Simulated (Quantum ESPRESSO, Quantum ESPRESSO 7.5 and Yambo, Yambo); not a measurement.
## CaF2 (Fluorite): G0W0 on several meshes in Yambo

How does the mesh move the gap of CaF2 (Fluorite)?

Method: PBE and many-body steps on it, plane waves, in Quantum ESPRESSO 7.5 and Yambo 5.3.0.

## 1. The starting structure

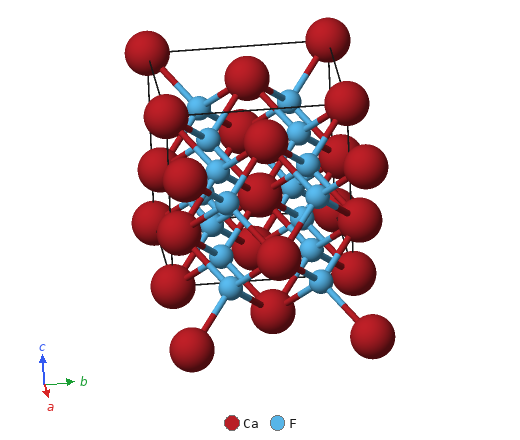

The cell as given, slightly off an axis (calcium red, fluorine blue). 2×1×1 cells are drawn. This picture shows the conventional cell, with its axes. Some periodic images of atoms are drawn too.

The cell and positions come from the Crystallography Open Database and are kept as given unless a step says otherwise.

## 2. Empty states on the mesh, 4×4×4 mesh, 492 bands

This step: Quantum ESPRESSO 7.5; DFT, PBE, plane waves, norm-conserving pseudopotentials.

The sums over transitions need many empty states on a uniform mesh; this step solves for them.

pw.in reads:

```
&control
  calculation = 'nscf'
  prefix = 'x'
  outdir = 'o'
  pseudo_dir = 'pseudo'
/
&system
  ibrav = 0
  nat = 3
  ntyp = 2
  ecutwfc = 72.0
  nbnd = 492
  force_symmorphic = .true.
/
&electrons
  conv_thr = 1e-9
  electron_maxstep = 80
  diago_full_acc = .true.
  diago_thr_init = 5e-6
/
ATOMIC_SPECIES
  Ca 40.078 Ca.upf
  F 18.998 F.upf
CELL_PARAMETERS angstrom
  0.0000000000 2.7310000000 2.7310000000
  2.7310000000 0.0000000000 2.7310000000
  2.7310000000 2.7310000000 -0.0000000000
ATOMIC_POSITIONS crystal
  Ca 0.0000000000 0.0000000000 0.0000000000
  F 0.2500000000 0.2500000000 0.2500000000
  F 0.7500000000 0.7500000000 0.7500000000
K_POINTS automatic
  4 4 4 0 0 0
```

Launch:

```sh
OMP_NUM_THREADS=1 mpirun -n 4 pw.x -nk 4 -in pw.in > pw.out
```

What it wrote:

```text
Program PWSCF v.7.5 starts

     This program is part of the open-source Quantum ESPRESSO suite
     for quantum simulation of materials; please cite
         "P. Giannozzi et al., J. Phys.:Condens. Matter 21 395502 (2009);
         "P. Giannozzi et al., J. Phys.:Condens. Matter 29 465901 (2017);
         "P. Giannozzi et al., J. Chem. Phys. 152 154105 (2020);
     in publications or presentations arising from this work. More details at

     Atomic positions and unit cell read from directory:
     o/x.save/

     Message from routine setup:
[...]
75.2374  75.2374  75.9584  75.9584  77.1925  77.1925  79.2063  79.6744
     [... 50 further rows ...]
   292.5420 292.6446 293.6435 294.6944 294.6944 294.7417 295.0058 295.0058
   295.7913 295.7913 296.8918 296.8918

          k = 0.3536 0.0000 0.0000 (  2858 PWs)   bands (ev):

     [... further k-points ...]

     highest occupied, lowest unoccupied level (ev):     3.3957   10.7279

     XML data file, pseudopotentials, collected wavefunctions

=------------------------------------------------------------------------------=
   JOB DONE.
=------------------------------------------------------------------------------=
```

The job ended after 67 s (4 MPI ranks of Arm Neoverse V1, shared host; peak memory 0.79 GiB; 4.5 min of CPU time).

This step gave:

```yaml
gap: 7.332 eV
k_of_the_valence_top: 0, -0.5, -0.5
k_of_the_conduction_bottom: 0, 0, 0
least_direct_gap: 7.585 eV
k_points_computed: 8
lowest_point_of_the_top_converged_band_above_the_valence_top: 290.0089 eV
```

On this mesh the gap is 7.332 eV.

The density comes from a self-consistent run that is not shown.

## 3. Conversion and set-up

This step: Yambo 5.3.0; conversion and set-up on PBE, plane waves, norm-conserving pseudopotentials.

The states are converted to the many-body program's format and the q mesh is built.

Launch:

```sh
(cd o/x.save; p2y > p2y.log; mv SAVE ../..); yambo > setup.log
```

What it wrote:

```text
 Yambo, version 5.3.0

 [02] CORE Variables Setup
 =========================

  [02.01] Unit cells
  ==================

  Cell kind             :  FCC
  Atoms in the cell     :  Ca  F
  number of Ca atoms    :  1
  number of F  atoms    :  2

  List of atomic masses
  Mass of Ca    :  40.07800
  Mass of F     :  18.99800

  List of atomic coordinates    : [cc]
  Ca1       :  0.000000  0.000000  0.000000  order 1
  F1       :  2.580421  2.580421  2.580421  order 2
  F2       :  7.741263  7.741263  7.741263  order 3

  Alat factors          :  5.160842  5.160842  5.160842 [a.u.]
[...]
==========================================

 IBZ Q-points                                      :   8
 BZ  Q-points                                      :   64

 K/Q-points units:
 rlu = crystal or reduced units; cc = cartesian coordinates; iku = interal k-units

 Q [1]          [rlu]:  0.000000  0.000000  0.000000
 Q [2]          [rlu]:  0.45732E-17  0.45732E-17  0.25000
 Q [3]          [rlu]: -0.91463E-17 -0.91463E-17 -0.50000
[...]
Q [7]          [rlu]: -0.34296E-17 -0.50000     -0.50000
 Q [8]          [rlu]:  0.250000 -0.500000 -0.250000

  [03.01] X indexes
  =================

   [03.01.01] Sigma indexes
   ========================

 [06] Game Over & Game summary
```

## 4. 4×4×4

Now the one-shot GW correction: screening in the RPA, then the self-energy of the levels asked for.

This step: G0W0 on PBE, plane waves, norm-conserving pseudopotentials.

gw2.in reads:

```
HF_and_locXC
gw0
dyson
ppa
em1d
rim_cut
RandQpts= 1000000
RandGvec= 1 RL
EXXRLvcs= 72 Ry
VXCRLvcs= 288 Ry
Chimod= "HARTREE"
% BndsRnXp
 1 | 208 |
%
NGsBlkXp= 17 Ry
% LongDrXp
 1 | 1 | 1 |
%
% GbndRnge
 1 | 208 |
%
DysSolver= "n"
ExtendOut
PPAPntXp= 27.21138 eV
% QPkrange
 7 | 7 | 11 | 14 |
 1 | 1 | 11 | 14 |
%
```

Launch:

```sh
OMP_NUM_THREADS=1 mpirun -n 4 yambo -F gw2.in -J gw2 -C gw2 > gw2.log
```

What it wrote:

```text
 Yambo, version 5.3.0

 [02] CORE Variables Setup
 =========================

  [... cell, symmetries and grids as in the set-up ...]

  [02.05] Energies & Occupations
  ==============================

  [X] === General ===
  [X] Electronic Temperature                        :  0.000000  0.000000 [eV K]
  [X] Bosonic    Temperature                        :  0.000000  0.000000 [eV K]
  [X] Finite Temperature mode                       : no
  [X] El. density                                   :  0.58914E+24 [cm-3]
  [X] Fermi Level                                   :  3.395697 [eV]

  [X] === Gaps and Widths ===
  [X] Conduction Band Min                           :  7.332238 [eV]
  [X] Valence Band Max                              :  0.000000 [eV]
  [X] Filled Bands                                  :  12
  [X] Empty Bands                                   :    13   492
  [X] Direct Gap                                    :  7.584991 [eV]
  [X] Direct Gap localized at k                     :  1
  [X] Indirect Gap                                  :  7.332238 [eV]
  [X] Indirect Gap between kpts                     :   7   1
  [X] Last valence band width                       :  0.829785 [eV]
  [X] 1st conduction band width                     :  2.070350 [eV]

 [03] Transferred momenta grid and indexing
 ==========================================

 IBZ Q-points                                      :   8
 BZ  Q-points                                      :   64

 K/Q-points units:
 rlu = crystal or reduced units; cc = cartesian coordinates; iku = interal k-units

 Q [1]          [rlu]:  0.000000  0.000000  0.000000
 Q [2]          [rlu]:  0.45732E-17  0.45732E-17  0.25000
 Q [3]          [rlu]: -0.91463E-17 -0.91463E-17 -0.50000
 Q [4]          [rlu]:  0.17148E-17  0.25000      0.25000
 Q [5]          [rlu]:  0.35773E-17  0.25000      0.50000
 Q [6]          [rlu]: -0.91463E-17  0.25000     -0.25000
 Q [7]          [rlu]: -0.34296E-17 -0.50000     -0.50000
 Q [8]          [rlu]:  0.250000 -0.500000 -0.250000

 [04] Coloumb potential Random Integration (RIM)
 ===============================================

  [04.01] RIM initialization
  ==========================

  * Diagonal components only detected *

  8 x (sBL volume)        :  0.112787 [a.u.]
  sBZ random points       :  1000000
  Points outside the sBZ  :   7968281
  RL volume               :  0.902294 [a.u.]
  Integrated volume       :  0.905885 [a.u.]

  [04.02] RIM integrals
  =====================

  Gamma point sphere radius             :  0.087640 [a.u.]
  Points outside the sphere             :   800476
  [Int_sBZ(q=0) 1/q^2]*(Vol_sBZ)^(-1/3) =:  7.776341
                                 should be <:  7.795600

  Summary of Coulomb integrals for non-metallic bands |Q|[au] RIM/Bare

  Q [1] 0.100000E-4 0.997530 * Q [2] 0.263591 1.070250
  Q [4] 0.304368 1.068537 * Q [6] 0.430442 1.029264
  Q [5] 0.504738 1.023645 * Q [3] 0.527181 1.020007
  Q [7] 0.608736 1.016961 * Q [8] 0.680588 1.014075

 [WARNING] [Xp] User bands 1-208 break level degeneracy

 [05] Dipoles
 ============

  [05.01] Setup: observables and procedures
  =========================================

 [06] Dynamic Dielectric Matrix (PPA)
 ====================================

 [WR./gw2//ndb.pp]---------------------------------------------------------------
  Brillouin Zone Q/K grids (IBZ/BZ)                :    8   64    8   64
  RL vectors                                       :   3527 [WF]
  Coulomb cutoff potential                         : none
  Electronic Temperature                           :  0.000000 [K]
  Bosonic    Temperature                           :  0.000000 [K]
  PPA    diel. fun.  energies                      : Perdew, Burke & Ernzerhof(X)+Perdew, Burke & Ernzerhof(C)
  wavefunctions                                    : Perdew, Burke & Ernzerhof(X)+Perdew, Burke & Ernzerhof(C)
  Global Gauge                                     : length
  X matrix size                                    :   339
  X band range                                     :    1  208
  X e/h energy range                               : -1.000000 -1.000000 [eV]
  X Time ordering                                  : R
  X Hxc Kernel                                     : HARTREE
  X Drude frequency                                :  0.000000  0.000000
  X poles                                          :  100.0000 [o/o]
  RL vectors in the sum                            :   3527
  [r,Vnl] included                                 : yes
  Field direction                                  :  0.577350E-5  0.577350E-5  0.577350E-5
  BZ energy Double Grid                            : no
  BZ energy DbGd points                            : 0
  BZ Q point size factor                           : -1.000000
  X Optical Averaged directions                    : none

 [07] Local Exchange-Correlation + Non-Local Fock
 ================================================

 [VXC] Plane waves :  22659
 [EXS] Plane waves :  2837

 QP @ state[ 1 ] K range:  1  1
 QP @ state[ 1 ] b range:  11  14
 QP @ state[ 2 ] K range:   7   7
 QP @ state[ 2 ] b range:  11  14

 [xc] Functional : Perdew, Burke & Ernzerhof(X)+Perdew, Burke & Ernzerhof(C)
 [xc] LIBXC used to calculate xc functional
  PP Number of Atomic Species                      :  2
  NLCC RL compoments                               :  22659
  PP Number of Atomic Species                      :  2
  NLCC RL compoments                               :  22659

 [xc] E_xc :  -14.53482 [Ha]
      E_xc :  -29.06964 [Ry]

  Local XC kind (lXC) : Perdew, Burke & Ernzerhof(X)+Perdew, Burke & Ernzerhof(C)
  Non-Local XC kind (nlXC) : Hartree-Fock

  Corrections @ K [1] :  [eV]
 <11|nlXC|11> = -30.27454 -0.52298E-17 <11|lXC|11> = -22.74376  0.18882E-15
 <12|nlXC|12> = -30.27452  0.44836E-17 <12|lXC|12> = -22.74376  0.37763E-15
 <13|nlXC|13> = -5.124454 -0.13344E-17 <13|lXC|13> = -9.285602 -0.18882E-15
 <14|nlXC|14> = -7.273026  0.10362E-17 <14|lXC|14> = -14.76295 -0.18882E-15

  Corrections @ K [7] :  [eV]
 <11|nlXC|11> = -30.05484  0.84532E-17 <11|lXC|11> = -22.57272  0.47204E-16
 <12|nlXC|12> = -30.68654 -0.10487E-16 <12|lXC|12> = -23.18222  0.18882E-15
 <13|nlXC|13> = -7.394849 -0.82610E-18 <13|lXC|13> = -13.31172 -0.11801E-16
 <14|nlXC|14> = -8.417166  0.10435E-17 <14|lXC|14> = -15.90136 -0.94408E-16

 [08] Dyson equation: Newton solver
 ==================================

  [08.01] G0W0 (W PPA)
  ====================

  [  GW  ] Bands range     :    1  208
  [GW/PPA] G damping       :  0.100000 [eV]

  QP @ state[ 1 ] K range:  1  1
  QP @ state[ 1 ] b range:  11  14
  QP @ state[ 2 ] K range:   7   7
  QP @ state[ 2 ] b range:  11  14

   Sc/G bands                                       :    1  208
   Sc/G damping                                     :  0.100000 ev
   Sc bands terminator                              : no
   Sx RL components                                 :  2837

   QP @ state[ 1 ] K range                          :  1  1
   QP @ state[ 1 ] b range                          :  11  14
   QP @ state[ 2 ] K range                          :   7   7
   QP @ state[ 2 ] b range                          :  11  14
   GF energies kind                                 : Perdew, Burke & Ernzerhof(X)+Perdew, Burke & Ernzerhof(C)
   GF WF`s kind                                     : Perdew, Burke & Ernzerhof(X)+Perdew, Burke & Ernzerhof(C)
   Xs energies kind                                 : Perdew, Burke & Ernzerhof(X)+Perdew, Burke & Ernzerhof(C)
   Xs WF`s kind                                     : Perdew, Burke & Ernzerhof(X)+Perdew, Burke & Ernzerhof(C)

 [11] Game Over & Game summary
```

This step gave:

```
G0W0 gap on the points computed              : 10.36 eV
starting gap on the mesh                     : 7.332 eV
k of the valence top                         : 0, -0.5, -0.5
k of the conduction bottom                   : 0, 0, 0
least direct G0W0 gap on the computed points : 10.68 eV
Z at the valence top                         : 0.8117
Z at the conduction bottom                   : 0.8895
```

The gap on the mesh goes from 7.33 eV to 10.36 eV, a correction of +3.03 eV.

## 5. Empty states on the mesh, 2×2×2 mesh, 208 bands

This step: Quantum ESPRESSO 7.5; DFT, PBE, plane waves, norm-conserving pseudopotentials.

pw.in: that of step 2 with these lines changed.

```diff
@@ -11,3 +11,3 @@
   ecutwfc = 72.0
-  nbnd = 492
+  nbnd = 208
   force_symmorphic = .true.
@@ -32,2 +32,2 @@
 K_POINTS automatic
-  4 4 4 0 0 0
+  2 2 2 0 0 0
```

Launch:

```sh
OMP_NUM_THREADS=1 mpirun -n 4 pw.x -nk 4 -in pw.in > pw.out
```

What it wrote:

```text
[banner, memory and clock lines left out]
Program PWSCF v.7.5 starts

     Atomic positions and unit cell read from directory:
     o/x.save/

     Message from routine setup:
     using ibrav=0 with symmetry is DISCOURAGED, use correct ibrav instead

     Message from routine divide_et_impera:
     suboptimal parallelization: some nodes have no k-points

     G-vector sticks info

     bravais-lattice index     =            0
     lattice parameter (alat)  =       7.2985  a.u.
     unit-cell volume          =     274.9107 (a.u.)^3
     number of atoms/cell      =            3
[...]
[... 14 further rows ...]
[...]
k =-0.3536-0.3536 0.3536 (  2824 PWs)   bands (ev):

[...]
[... 14 further rows ...]
[...]
k =-0.7071 0.0000 0.0000 (  2874 PWs)   bands (ev):

[...]
[... 14 further rows ...]
   150.4519 150.4519 152.3707 152.3707 153.1703 155.0305 155.0305 155.0546
   155.8261 156.4079 156.4079 159.2807 159.3034 159.6711 159.6711 159.8956

     highest occupied, lowest unoccupied level (ev):     3.3957   10.7279

     XML data file, pseudopotentials, collected wavefunctions
```

The job ended after 7.3 s (4 MPI ranks; peak memory 0.34 GiB; 29 s of CPU time).

Numbers from this step:

- gap: 7.332 eV
- k of the valence top: 0, -0.5, -0.5
- k of the conduction bottom: 0, 0, 0
- least direct gap: 7.585 eV
- k points computed: 3
- lowest point of the top converged band, above the valence top: 156.4999 eV

On this mesh the gap is 7.332 eV.

## 6. Conversion and set-up

This step: Yambo 5.3.0; conversion and set-up on PBE, plane waves, norm-conserving pseudopotentials.

Launch:

```sh
(cd o/x.save; p2y > p2y.log; mv SAVE ../..); yambo > setup.log
```

What it wrote:

```text
 Yambo, version 5.3.0

 [02] CORE Variables Setup
 =========================

  [02.01] Unit cells
  ==================

  Cell kind             :  FCC
  Atoms in the cell     :  Ca  F
  number of Ca atoms    :  1
  number of F  atoms    :  2

  List of atomic masses
  Mass of Ca    :  40.07800
  Mass of F     :  18.99800

  List of atomic coordinates    : [cc]
  Ca1       :  0.000000  0.000000  0.000000  order 1
  F1       :  2.580421  2.580421  2.580421  order 2
  F2       :  7.741263  7.741263  7.741263  order 3

  Alat factors          :  5.160842  5.160842  5.160842 [a.u.]
[...]
0.000000  0.000000  0.000000  0.000000  0.000000  0.000000  0.000000  0.000000

 [03] Transferred momenta grid and indexing
 ==========================================

 IBZ Q-points                                      :  3
 BZ  Q-points                                      :   8

 K/Q-points units:
 rlu = crystal or reduced units; cc = cartesian coordinates; iku = interal k-units

 Q [1]          [rlu]:  0.000000  0.000000  0.000000
 Q [2]          [rlu]: -0.91463E-17 -0.91463E-17 -0.50000
 Q [3]          [rlu]: -0.34296E-17 -0.50000     -0.50000

  [03.01] X indexes
  =================

   [03.01.01] Sigma indexes
   ========================

 [06] Game Over & Game summary
```

## 7. 2×2×2

This step: G0W0 on PBE, plane waves, norm-conserving pseudopotentials.

gw11.in, as its differences from gw2.in of step 4:

```diff
@@ -25,3 +25,3 @@
 % QPkrange
- 7 | 7 | 11 | 14 |
+ 3 | 3 | 11 | 14 |
  1 | 1 | 11 | 14 |
```

Launch:

```sh
OMP_NUM_THREADS=1 mpirun -n 4 yambo -F gw11.in -J gw11 -C gw11 > gw11.log
```

What it wrote:

```text
 Yambo, version 5.3.0

 [02] CORE Variables Setup
 =========================

  [... cell, symmetries and grids as in the set-up ...]

  [02.05] Energies & Occupations
  ==============================

  [X] === General ===
  [X] Electronic Temperature                        :  0.000000  0.000000 [eV K]
  [X] Bosonic    Temperature                        :  0.000000  0.000000 [eV K]
  [X] Finite Temperature mode                       : no
  [X] El. density                                   :  0.58914E+24 [cm-3]
  [X] Fermi Level                                   :  3.395697 [eV]

  [X] === Gaps and Widths ===
  [X] Conduction Band Min                           :  7.332238 [eV]
  [X] Valence Band Max                              :  0.000000 [eV]
  [X] Filled Bands                                  :  12
  [X] Empty Bands                                   :   13  208
  [X] Direct Gap                                    :  7.584991 [eV]
  [X] Direct Gap localized at k                     :  1
  [X] Indirect Gap                                  :  7.332238 [eV]
  [X] Indirect Gap between kpts                     :  3  1
  [X] Last valence band width                       :  0.829785 [eV]
  [X] 1st conduction band width                     :  2.070350 [eV]

 [03] Transferred momenta grid and indexing
 ==========================================

 IBZ Q-points                                      :  3
 BZ  Q-points                                      :   8

 K/Q-points units:
 rlu = crystal or reduced units; cc = cartesian coordinates; iku = interal k-units

 Q [1]          [rlu]:  0.000000  0.000000  0.000000
 Q [2]          [rlu]: -0.91463E-17 -0.91463E-17 -0.50000
 Q [3]          [rlu]: -0.34296E-17 -0.50000     -0.50000

 [04] Coloumb potential Random Integration (RIM)
[...]
[Hartree-Fock] El. density                        :  0.58914E+24 [cm-3]
  [Hartree-Fock] Fermi Level                        :  3.395697 [eV]

  [Hartree-Fock] === Gaps and Widths ===
  [Hartree-Fock] Conduction Band Min                :  9.402588 [eV]
  [Hartree-Fock] Valence Band Max                   : -0.829785 [eV]
  [Hartree-Fock] Filled Bands                       :  12
  [Hartree-Fock] Empty Bands                        :   13  208
  [Hartree-Fock] Direct Gap                         :  10.23237 [eV]
  [Hartree-Fock] Direct Gap localized at k          :  2
  [Hartree-Fock] Indirect Gap                       :  10.23237 [eV]
  [Hartree-Fock] Indirect Gap between kpts          :  2  2
  [Hartree-Fock] Last valence band width            :  6.545734 [eV]
  [Hartree-Fock] 1st conduction band width          :  4.702916 [eV]

 [08] Dyson equation: Newton solver
 ==================================

  [08.01] G0W0 (W PPA)
  ====================

  [  GW  ] Bands range     :    1  208
  [GW/PPA] G damping       :  0.100000 [eV]

  QP @ state[ 1 ] K range:  1  1
  QP @ state[ 1 ] b range:  11  14
  QP @ state[ 2 ] K range:  3  3
  QP @ state[ 2 ] b range:  11  14

   Sc/G bands                                       :    1  208
   Sc/G damping                                     :  0.100000 ev
   Sc bands terminator                              : no
   Sx RL components                                 :  2837

   QP @ state[ 1 ] K range                          :  1  1
   QP @ state[ 1 ] b range                          :  11  14
   QP @ state[ 2 ] K range                          :  3  3
   QP @ state[ 2 ] b range                          :  11  14
   GF energies kind                                 : Perdew, Burke & Ernzerhof(X)+Perdew, Burke & Ernzerhof(C)
   GF WF`s kind                                     : Perdew, Burke & Ernzerhof(X)+Perdew, Burke & Ernzerhof(C)
   Xs energies kind                                 : Perdew, Burke & Ernzerhof(X)+Perdew, Burke & Ernzerhof(C)
   Xs WF`s kind                                     : Perdew, Burke & Ernzerhof(X)+Perdew, Burke & Ernzerhof(C)

 [11] Game Over & Game summary
```

Numbers from this step:

| Item | Value |
| --- | --- |
| G0W0 gap on the points computed | 10.24 eV |
| starting gap on the mesh | 7.332 eV |
| k of the valence top | 0, -0.5, -0.5 |
| k of the conduction bottom | 0, 0, 0 |
| least direct G0W0 gap on the computed points | 10.57 eV |
| Z at the valence top | 0.8158 |
| Z at the conduction bottom | 0.8897 |

Against G0W0 in Yambo (4×4×4 mesh, 208 bands, screening to 231.3 eV, Godby-Needs plasmon pole), the gap moves by −0.121 eV.

(Part 1 of 2 ends here.)

[Paths, hosts, dates, memory and timing lines, banners, echoed tables and standing remarks are left out of the program output.]

[Logs are printed without paths, hosts, clocks, repeated set-up lines and the standing remarks that a program may print on its own settings, such as how far it seeks lower states.]

[Runs of the session that timed out or met a known fault of the program may be left out.]

[Hosts, paths, dates, database ids (printed as entryN), source tags and the programs' standing remarks are cut or masked in the printed files.]
